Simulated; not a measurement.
## Geometry relaxation of CuPd

CuPd (2 atoms in the cell), computed with DFT, r2SCAN, PAW with the program's default frozen-core files, scalar-relativistic, no spin polarisation.

The structure derives from an entry of the Crystallography Open Database. It belongs to a series of runs on one base structure; here: cell and atoms relaxed, PAW files. Figures and captions count atoms from 1; the log counts them from 0 in places.

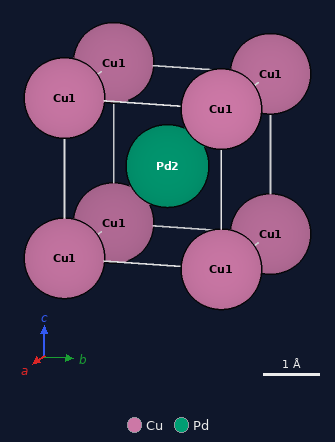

The structure as given in the input (spheres-only view of the cell of the calculation, seen slightly off an axis; atoms are numbered from 1 in the order of the input).

## Input file
```yaml
crystal:
  lattice:
    - [2.988, 0.0, 0.0]
    - [0.0, 2.988, 0.0]
    - [0.0, 0.0, 2.988]
  atoms:
    - { symbol: Cu, position: [0.0, 0.0, 0.0] }
    - { symbol: Pd, position: [0.5, 0.5, 0.5] }
kpoints:
  mp_grid: { grid: [14, 14, 14] }
scf:
  occupations: { method: fermi_dirac, width: 0.05 }
hamiltonian:
  xc: r2scan
  pseudopotentials: { kind: paw }
output:
  forces: true
  stress: true
relax:
  f_tol: 0.005
  max_steps: 50
  cell: {}
```

Run on 1 thread of Intel Xeon @ 2.90GHz (Ice Lake), 64 GiB of memory available, shared host.

Launch command:
```bash
dft run input.yaml --threads 1 --pin off --max-ram 2048MiB --backend cpu --events-out ev --progress --plain --runs-dir out
```

## Log
```
Engine: dft, x86_64-unknown-linux-gnu
Pseudopotentials: kind: paw
Pseudopotential: Cu, paw, valence charge 19, recommended cutoff 500 eV (meta_gga), Cu.paw
Pseudopotential: Pd, paw, valence charge 18, recommended cutoff 500 eV (meta_gga), Pd.paw
Functional definition: r2SCAN
  parameter k0 = 0.174
  parameter k1 = 0.065
  parameter a1 = 4.9479
  exchange = r2scan_x(k0 = k0, k1 = k1, a1 = a1)
  correlation = r2scan_c
Crystal: 2 atoms, lattice volume = 26.677 Å³
Basis set: ecut = 500 eV, 691 PW (Γ), exchange–correlation on 96×96×96 points (64 copies of the dense FFT grid, shifted against one another)
Bands: 23, of which v1, the nominal top of the filled ones, is band 19 counted from 1 (18 counted from 0)
Symmetry: 48 space group operations
Space group: Pm-3m (ITA 221), of the structure as read, at distance tolerance 3.0e-5 Å
k-points: 120 of 2744
Non-local potential: Cu, projectors of the file, l = 0: 3, l = 1: 2, l = 2: 3, l = 3: 1
Non-local potential: Pd, projectors of the file, l = 0: 2, l = 1: 2, l = 2: 2, l = 3: 1
PAW form: soft (Blöchl's): semilocal exchange-correlation on the pseudo side does not see the compensation charge
PAW frozen core: Cu, regenerated for the run's functional (the file was generated under x = pbe(κ = 0.804, μ = 0.2195149727645171), c = pbe(β = 0.06672455060314922))
PAW frozen core: Pd, regenerated for the run's functional (the file was generated under x = pbe(κ = 0.804, μ = 0.2195149727645171), c = pbe(β = 0.06672455060314922))
PAW one-centre angular grid: Cu, 590 points (default); XC on 160 Gauss nodes
PAW one-centre angular grid: Pd, 590 points (default); XC on 160 Gauss nodes
Initial density: superposition of atomic densities (neutral atoms: chi_scale 0, normalization atom), corrected by the library's trained network
Initial wavefunctions: pseudopotential atomic-orbital guess
Functional: x = r2scan, c = r2scan; τ floored in thin density (d = 2e-4 eV/Å³)
SCF iter   1: F=—  HF=-13617.270088 eV  |F-HF|=—  |Δ(HF+E_count)|=         —  Δρ=3.92e-2  dr2=2.38e-1  dr2_τ=7.49e-3  ethr=1.77e-3  ⟨swp⟩=5.9  Hψ=11293  notcnv=0
preconditioner: auto → none  [metal: Δε(μ)=0.109 eV  Ē_g=11.258 eV  σ=0.050 eV  W_gap=0.49  n_scr=6 (ndim 8)  ℏωp=32.9 eV  f_vac=0.000  D(μ)=0.90/eV (n_scr^D=6)  sad-step TF]
SCF iter   2: F=—  HF=-13617.262971 eV  |F-HF|=—  |Δ(HF+E_count)|=   7.12e-3  Δρ=2.13e-2  dr2=7.65e-2  dr2_τ=3.07e-3  ethr=6.44e-4  ⟨swp⟩=2.0  Hψ=5189  notcnv=0  defer=33
SCF iter   3: F=—  HF=-13617.248522 eV  |F-HF|=—  |Δ(HF+E_count)|=   1.44e-2  Δρ=1.65e-2  dr2=5.64e-2  dr2_τ=2.00e-3  ethr=2.07e-4  ⟨swp⟩=2.1  Hψ=4453  notcnv=0  defer=33
SCF iter   4: F=—  HF=-13617.241314 eV  |F-HF|=—  |Δ(HF+E_count)|=   7.21e-3  Δρ=5.25e-3  dr2=5.07e-3  dr2_τ=3.67e-4  ethr=1.52e-4  ⟨swp⟩=2.0  Hψ=4151  notcnv=0  defer=32
SCF iter   5: F=—  HF=-13617.240227 eV  |F-HF|=—  |Δ(HF+E_count)|=   1.09e-3  Δρ=1.27e-3  dr2=4.18e-4  dr2_τ=1.40e-5  ethr=1.37e-5  ⟨swp⟩=1.9  Hψ=3732  notcnv=0  defer=32
SCF iter   6: F=—  HF=-13617.240319 eV  |F-HF|=—  |Δ(HF+E_count)|=   9.17e-5  Δρ=2.34e-4  dr2=6.41e-6  dr2_τ=5.89e-7  ethr=1.13e-6  ⟨swp⟩=2.0  Hψ=3968  notcnv=0  defer=32
SCF iter   7: F=—  HF=-13617.240319 eV  |F-HF|=—  |Δ(HF+E_count)|=   5.86e-7  Δρ=1.07e-4  dr2=2.21e-6  dr2_τ=8.52e-8  ethr=1.73e-8  ⟨swp⟩=2.0  Hψ=4950  notcnv=0  defer=32
SCF iter   8: F=—  HF=-13617.240320 eV  |F-HF|=—  |Δ(HF+E_count)|=   2.99e-7  Δρ=2.83e-5  dr2=1.50e-7  dr2_τ=5.51e-9  ethr=5.97e-9  ⟨swp⟩=2.4  Hψ=3630  notcnv=0  defer=32
SCF iter   9: F=-13617.240320 eV  HF=-13617.240320 eV  |F-HF|=4.15e-10  |Δ(HF+E_count)|=   7.10e-8  Δρ=2.01e-6  dr2=8.06e-10  dr2_τ=7.03e-11  ethr=2.70e-10  ⟨swp⟩=4.0  Hψ=9213  notcnv=0
SCF 1 converged in 9 iterations: F = -13617.240320 eV  dr2 = 8.06e-10
  greatest PAW one-centre occupation: 1.003 electrons in one spin orbital (limit 2), on the Pd atom at site 1 (counted from 0), in its partial waves of l = 0
relax step   1: F+E_penalty+E_count = -13617.24031979 eV  Δ(F+E_penalty+E_count) = +0.000e0 eV  max|allowed force component| = 2.636e-29 eV/Å  Δτ_max = 0.0000 Å  P = -1.403 GPa  Ω = 26.677 Å³  (9 SCF iters, dr2 threshold 1.00e-7 eV, accepted)
Crystal: 2 atoms, lattice volume = 26.460 Å³
Initial density: handed on by an earlier stage of this run
Initial wavefunctions: those handed on with the density
iter 1 solved again at ethr=4.01e-6 eV; its pass at ethr=3.10e-3 eV (dr2=1.48e-3 eV) is discarded
SCF iter   1: F=—  HF=-13617.238487 eV  |F-HF|=—  |Δ(HF+E_count)|=         —  Δρ=2.46e-3  dr2=1.55e-3  dr2_τ=2.07e-3  ethr=4.01e-6  ⟨swp⟩=2.1  Hψ=12035  notcnv=0
preconditioner: auto → none  [metal: Δε(μ)=0.020 eV  Ē_g=11.178 eV  σ=0.050 eV  W_gap=0.10  n_scr=6 (ndim 8)  ℏωp=33.1 eV  f_vac=0.000  D(μ)=1.18/eV (n_scr^D=6)]
SCF iter   2: F=—  HF=-13617.242096 eV  |F-HF|=—  |Δ(HF+E_count)|=   3.61e-3  Δρ=2.90e-3  dr2=2.04e-3  dr2_τ=1.64e-4  ethr=4.01e-6  ⟨swp⟩=2.0  Hψ=4424  notcnv=0
SCF iter   3: F=—  HF=-13617.241609 eV  |F-HF|=—  |Δ(HF+E_count)|=   4.87e-4  Δρ=8.94e-4  dr2=1.39e-4  dr2_τ=4.61e-6  ethr=4.01e-6  ⟨swp⟩=2.2  Hψ=3942  notcnv=0
SCF iter   4: F=—  HF=-13617.241584 eV  |F-HF|=—  |Δ(HF+E_count)|=   2.50e-5  Δρ=4.94e-4  dr2=5.58e-5  dr2_τ=2.70e-6  ethr=3.76e-7  ⟨swp⟩=2.0  Hψ=3872  notcnv=0
SCF iter   5: F=—  HF=-13617.241577 eV  |F-HF|=—  |Δ(HF+E_count)|=   6.75e-6  Δρ=1.02e-4  dr2=3.74e-6  dr2_τ=1.41e-7  ethr=1.51e-7  ⟨swp⟩=2.5  Hψ=3939  notcnv=0
SCF iter   6: F=—  HF=-13617.241578 eV  |F-HF|=—  |Δ(HF+E_count)|=   2.10e-7  Δρ=5.67e-5  dr2=5.13e-7  dr2_τ=3.18e-8  ethr=1.01e-8  ⟨swp⟩=2.0  Hψ=4003  notcnv=0
SCF iter   7: F=—  HF=-13617.241578 eV  |F-HF|=—  |Δ(HF+E_count)|=   1.92e-8  Δρ=3.78e-5  dr2=2.61e-7  dr2_τ=6.83e-9  ethr=5.41e-10  ⟨swp⟩=3.8  Hψ=7976  notcnv=0
SCF iter   8: F=-13617.241578 eV  HF=-13617.241578 eV  |F-HF|=4.02e-8  |Δ(HF+E_count)|=   3.82e-8  Δρ=1.62e-5  dr2=5.45e-8  dr2_τ=1.30e-9  ethr=5.41e-10  ⟨swp⟩=4.0  Hψ=8439  notcnv=0
SCF 2 converged in 8 iterations: F = -13617.241578 eV  dr2 = 5.45e-8
relax step   2: F+E_penalty+E_count = -13617.24157759 eV  Δ(F+E_penalty+E_count) = -1.258e-3 eV  max|allowed force component| = 3.320e-30 eV/Å  Δτ_max = 0.0000 Å  P = -0.009 GPa  Ω = 26.460 Å³  energy of the carried Pulay correction = +2.914e-4 eV  (8 SCF iters, dr2 threshold 2.00e-7 eV, accepted)
Initial wavefunctions: pseudopotential atomic-orbital guess (no wavefunctions were taken with the density)
iter 1 solved again at ethr=1.32e-8 eV; its pass at ethr=3.10e-3 eV (dr2=4.87e-6 eV) is discarded
SCF iter   1: F=—  HF=-13617.241287 eV  |F-HF|=—  |Δ(HF+E_count)|=         —  Δρ=3.85e-5  dr2=9.17e-8  dr2_τ=3.20e-7  ethr=1.32e-8  ⟨swp⟩=3.3  Hψ=18786  notcnv=0
preconditioner: auto → none  [metal: Δε(μ)=0.011 eV  Ē_g=11.184 eV  σ=0.050 eV  W_gap=0.06  n_scr=6 (ndim 8)  ℏωp=33.1 eV  f_vac=0.000  D(μ)=1.14/eV (n_scr^D=6)]
SCF iter   2: F=—  HF=-13617.241278 eV  |F-HF|=—  |Δ(HF+E_count)|=   8.44e-6  Δρ=3.68e-5  dr2=1.71e-7  dr2_τ=1.69e-8  ethr=2.48e-10  ⟨swp⟩=2.0  Hψ=4986  notcnv=0
SCF iter   3: F=—  HF=-13617.241278 eV  |F-HF|=—  |Δ(HF+E_count)|=   1.45e-9  Δρ=2.32e-5  dr2=8.77e-8  dr2_τ=8.11e-9  ethr=2.48e-10  ⟨swp⟩=2.0  Hψ=4817  notcnv=0
SCF iter   4: F=—  HF=-13617.241278 eV  |F-HF|=—  |Δ(HF+E_count)|=   2.27e-9  Δρ=1.43e-5  dr2=4.76e-8  dr2_τ=4.43e-9  ethr=2.37e-10  ⟨swp⟩=2.0  Hψ=3617  notcnv=0
SCF iter   5: F=—  HF=-13617.241278 eV  |F-HF|=—  |Δ(HF+E_count)|=   3.03e-9  Δρ=7.19e-6  dr2=1.17e-8  dr2_τ=5.56e-10  ethr=1.29e-10  ⟨swp⟩=1.0  Hψ=2760  notcnv=0
SCF iter   6: F=—  HF=-13617.241278 eV  |F-HF|=—  |Δ(HF+E_count)|=  4.17e-10  Δρ=1.83e-6  dr2=7.98e-10  dr2_τ=4.75e-11  ethr=3.17e-11  ⟨swp⟩=1.3  Hψ=3236  notcnv=0
SCF iter   7: F=-13617.241278 eV  HF=-13617.241278 eV  |F-HF|=1.09e-11  |Δ(HF+E_count)|=  5.46e-12  Δρ=2.35e-7  dr2=1.46e-11  dr2_τ=8.09e-13  ethr=1.00e-12  ⟨swp⟩=4.0  Hψ=13178  notcnv=0
SCF 3 converged in 7 iterations: F = -13617.241278 eV  dr2 = 1.46e-11
relax step   3: F+E_penalty+E_count = -13617.24127831 eV  Δ(F+E_penalty+E_count) = +2.993e-4 eV  max|allowed force component| = 1.160e-29 eV/Å  Δτ_max = 0.0000 Å  P = -0.019 GPa  Ω = 26.460 Å³  stress off target by 1.90e-2 GPa  SCF on the basis re-selected at this cell (its energy is not comparable with the rows above)  (7 SCF iters)
```

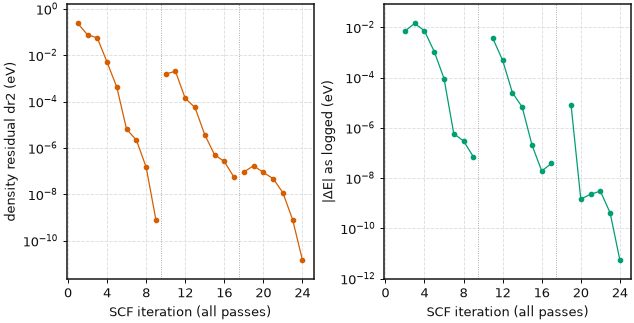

Convergence of the self-consistent field: density residual dr2 and size of the energy change against the SCF iteration. The dotted lines part the SCF passes of the relaxation: geometry steps, rejected trials and re-solves on a re-selected basis. The passes take 9, 8 and 7 iterations.

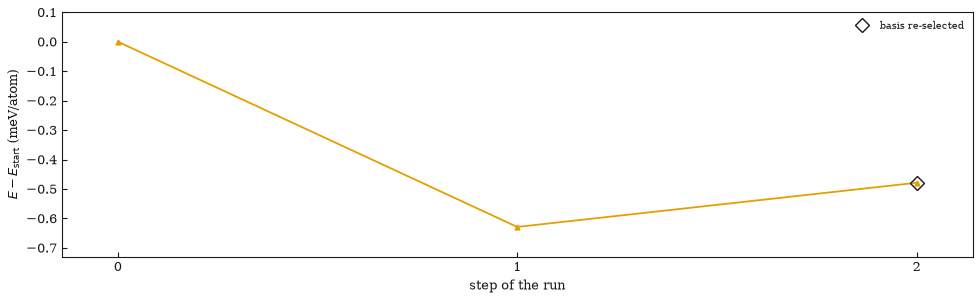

Progress of the relaxation, step by step (the first geometry is step 0 here and step 1 in the log). After 1 geometry step the energy has fallen by 0.6 meV per atom. All forces vanish by symmetry, so only the cell relaxes. The pressure goes from −1.40 to −0.02 GPa. No atom moves by more than 0.005 Å relative to the cell. Cell: a = b = c 2.988 → 2.980 Å (−0.3 %). Volume −0.8 %. Among the contacts that change: Cu1–Pd2 2.588 → 2.581 Å. The space group stays Pm-3m (No. 221). A last SCF at the same geometry on a re-selected plane-wave basis shifts the energy by +0.1 meV per atom. (Atoms are counted from 1 in the order of the input.)

```
basis re-selected at this cell: Δ(F+E_penalty+E_count) = +2.993e-4 eV, ΔP = -0.010 GPa vs the last step (what re-selecting the basis moved, of the pressure what is left beyond the Pulay correction that the steps carried, after the strain that the cell walked since its last selection, with what the two solves' SCF thresholds leave and, on support functions, any second-order correction that the steps lacked; it is no measure of the basis error at this ecutwfc). This SCF's stress stands 1.90e-2 GPa from its target on what of the cell is left free (relax.cell.stress_tol is 5.00e-2 GPa) and its largest allowed force component is 1.16e-29 eV/Å (relax.f_tol is 5.00e-3 eV/Å): within both
SCF converged after 7 iterations
Free energy (F): -13617.241278 eV
Harris-Foulkes:  -13617.241278 eV  (|F-HF|=1.09e-11)
Internal energy: -13617.231146 eV  (E = F + TS)
E sigma→0 (E₀):  -13617.236212 eV
Entropy (-TS):   -0.010132 eV (-5.066 meV/atom)
Fermi energy:    17.944890 eV
--- Per-component energies (eV) ---
  E_band       = -523.590553
  E_kinetic    = 816.273600
  E_local      = -5880.297436  (includes V_loc(G=0)·N_el)
  E_nonlocal   = 616.324209
  E_hartree    = 2549.640827
  E_xc         = -243.951829
  E_vxc        = -356.860891  (∫ρ·V_xc dr)
  E_paw        = -5453.221579  (= ΣΔE_a)
  E_vpaw       = -844.318793  (= ΣTr[D̂ρ^β])
  E_aug_tail   = 0.000241  (compensation charges beyond the density's cutoff)
  E_vtau       = 26.006827  (kinetic-family band-sum trace: ∫τ·v_τ [+ j·A + Jᵃ·Aᵃ] dr)
  E_ewald      = -6021.245985
  E_core_change = -0.753195  (= ΣΔE_core)
  E_smearing   = -0.010132  (= −TS)
  E_closure    = 0.000000  (closes the sum)
  Σ components = -13617.241278   (vs F -13617.241278, Δ=0.00e0)
--- Forces (eV/Å), atoms counted from 1 ---
  atom   1  Cu    -0.00000000    -0.00000000     0.00000000
  atom   2  Pd    -0.00000000     0.00000000     0.00000000
  max |Σ_I F_I| component: 2.31e-29 eV/Å
--- Stress (GPa, compression-positive) ---
       -0.019010      -0.000000       0.000000
       -0.000000      -0.019010      -0.000000
        0.000000      -0.000000      -0.019010
  P = ⅓ Tr σ = -0.0190 GPa (-0.190 kbar)
--- Relaxed structure (2 steps of the walk, 2 accepted, 1 SCFs on fresh bases) ---
  F+E_penalty+E_count = -13617.24127831 eV   max|allowed force component| = 1.160e-29 eV/Å   (the final SCF, on the basis selected at the relaxed cell)
  cell:  # Å, volume = 26.4599 Å³
    - [2.9798622629280795, 6.82100188637146e-35, -4.81482486096809e-35]
    - [6.82100188637146e-35, 2.9798622629280795, 1.6049416203226965e-35]
    - [-4.81482486096809e-35, 1.6049416203226965e-35, 2.9798622629280795]
  atoms:
    - { symbol: Cu, position: [1.007116980624182e-36, -4.1963207526007585e-37, 8.392641505201516e-38] }
    - { symbol: Pd, position: [0.5, 0.5, 0.5] }
```

## Trajectory as extended XYZ (Å, eV, eV/Å), 3 frames, from step=1 to step=3
```
2
Lattice="2.9880 0.0000 0.0000 0.0000 2.9880 0.0000 0.0000 0.0000 2.9880" Properties=species:S:1:pos:R:3:forces:R:3 step=1 energy=-13617.24032 pressure_GPa=-1.40
Cu    0.0000    0.0000    0.0000    0.0000   0.0000   0.0000
Pd    1.4940    1.4940    1.4940    0.0000   0.0000   0.0000
2
Lattice="2.9799 0.0000 0.0000 0.0000 2.9799 0.0000 0.0000 0.0000 2.9799" Properties=species:S:1:pos:R:3:forces:R:3 step=2 energy=-13617.24158 pressure_GPa=-0.01
Cu    0.0000    0.0000    0.0000    0.0000   0.0000   0.0000
Pd    1.4899    1.4899    1.4899    0.0000   0.0000   0.0000
2
Lattice="2.9799 0.0000 0.0000 0.0000 2.9799 0.0000 0.0000 0.0000 2.9799" Properties=species:S:1:pos:R:3:forces:R:3 step=3 energy=-13617.24128 pressure_GPa=-0.02
Cu    0.0000    0.0000    0.0000    0.0000   0.0000   0.0000
Pd    1.4899    1.4899    1.4899    0.0000   0.0000   0.0000
```

## Results in brief

```json
{"quantity": "outcome", "value": "converged"}
{"quantity": "space group (tolerance 0.01 Å)", "value": "Pm-3m (221)"}
{"quantity": "electrons treated", "value": "37"}
{"quantity": "free energy", "value": "−13617.2413 eV"}
{"quantity": "Fermi energy", "value": "17.945 eV"}
{"quantity": "pressure", "value": "−0.02 GPa"}
{"quantity": "final volume", "value": "26.46 Å³"}
{"quantity": "largest force (length of the vector) at the end", "value": "under 0.001 eV/Å"}
{"quantity": "final cell", "value": "a = 2.980 Å, b = 2.980 Å, c = 2.980 Å, α = 90.00°, β = 90.00°, γ = 90.00°"}
{"quantity": "wall time", "value": "23 s"}
{"quantity": "peak memory", "value": "0.48 GiB"}
```
